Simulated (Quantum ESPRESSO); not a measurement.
# W: phonon dispersion

Tungsten (W) in the cubic space group Im3̄m; a = 3.132 Å. The phonons were computed with LDA in Quantum ESPRESSO from force constants that density-functional perturbation theory gave on 4 × 4 × 4 wavevectors (a plane-wave cutoff of 1048 eV and 16 × 16 × 16 k-points), at the computed lattice constants.

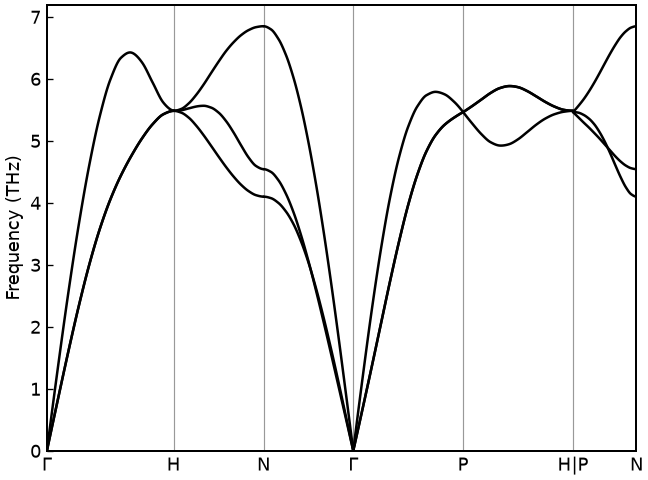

One atom in the primitive cell leaves just the three acoustic branches. On the lines shown the spectrum ends at 6.85 THz, at N. The slopes of the acoustic branches next to Γ give speeds of sound towards H of 3.0 km/s for the two transverse waves and 4.9 km/s for the longitudinal one. Along Γ–H, for example, the two lowest branches coincide: they are the transverse acoustic pair, which reaches 5.48 THz at H.

Wall times in the study that this comes from, which may hold more runs than are used here (LDA, W, 1 atom, k-mesh 16×16×16, cutoff 77 Ry), on shared hosts:

| program | run | q-mesh | hardware | wall time |
| --- | --- | --- | --- | --- |
| Quantum ESPRESSO's pw.x | SCF | – | 4 MPI ranks of Arm Neoverse V1 | 8.7 s |
| Quantum ESPRESSO's ph.x | phonons by linear response | 4×4×4 | 4 MPI ranks of Arm Neoverse V1 | 47 min |
| Quantum ESPRESSO's matdyn.x | phonon dispersion | 4×4×4 | 1 thread of Arm Neoverse V1 | 0.46 s |

Each time is that of one step. Some steps read the files of earlier runs, which need not all be listed here.

[This study's Quantum ESPRESSO runs used version 7.5.]
